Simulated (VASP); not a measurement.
# Band structure of InSe

InSe in the hexagonal space group P6₃/mmc, a = 4.095 Å and c = 17.658 Å. The plot shows bands taken from an r²SCAN calculation by VASP (7 × 7 × 2 k-points). Dots are the computed points. Zero is the top of the valence band.

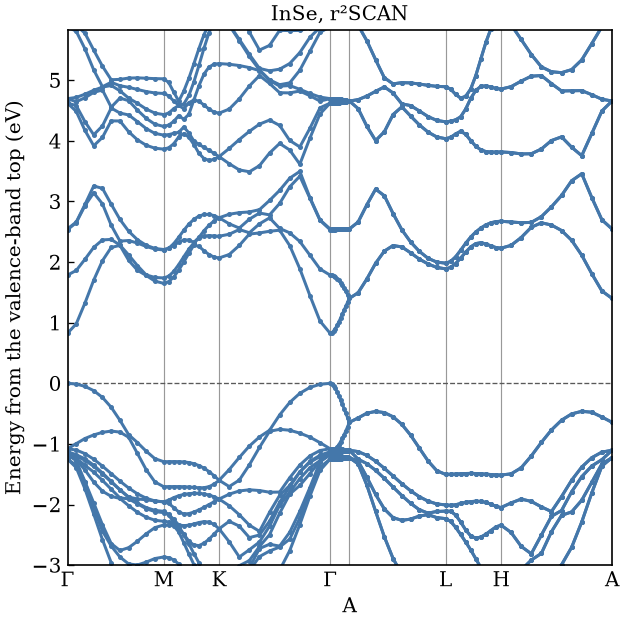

Both band edges lie at Γ on this path. The gap is 0.83 eV and direct on this path, to within 0.01 eV. The run leaves out spin–orbit coupling, which for In splits and shifts bands noticeably. The run says nothing on whether this crystal structure is the stable one.

Cost of the run (VASP, SCF and bands, r2SCAN, InSe, 8 atoms, k-mesh 7×7×2, cutoff 400 eV): 6.4 min of wall time on 8 MPI ranks of Intel Xeon Platinum 8488C (Sapphire Rapids), shared host.
